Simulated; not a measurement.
# How the atoms sit in K₂HfF₆

K₂HfF₆ (space group C2/c, No. 15); a = 6.392 Å, b = 11.068 Å, c = 6.747 Å and β = 91.0°. Cell and atoms were relaxed with LDA.

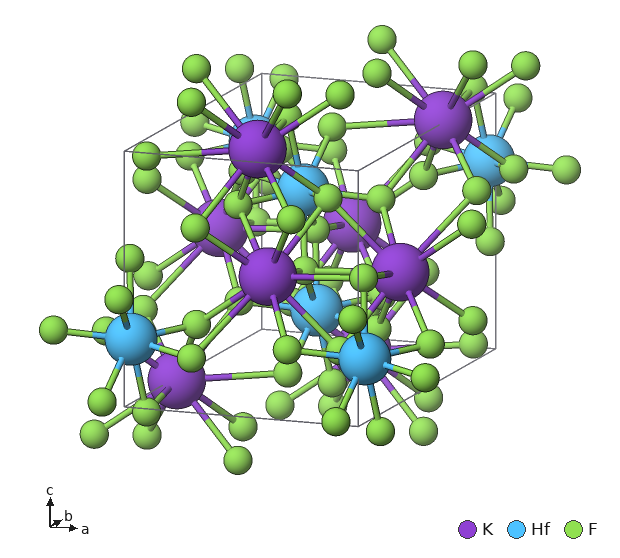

The frame is the conventional cell. Atoms beyond the cell are drawn where they complete the neighbours of those inside.

Around each K lie ten F, 2.60–3.04 Å away. Each Hf has eight F neighbours, 2.02–2.16 Å away, at the corners of a distorted square antiprism. The HfF₈ square antiprisms share edges with one another. The bonds link all atoms into one three-dimensional net.

With 4 formula units in a cell of 477.2 Å³ the density is 5.16 g/cm³. The structure is taken as given: this run doesn't tell whether it is the form that the compound takes at room conditions.

Measured cost: 2.3 min on 4 threads of Arm Neoverse V2, shared host (cell relaxation, LDA, K2HfF6, 18 atoms, k-mesh 5×5×4, cutoff 420 eV).
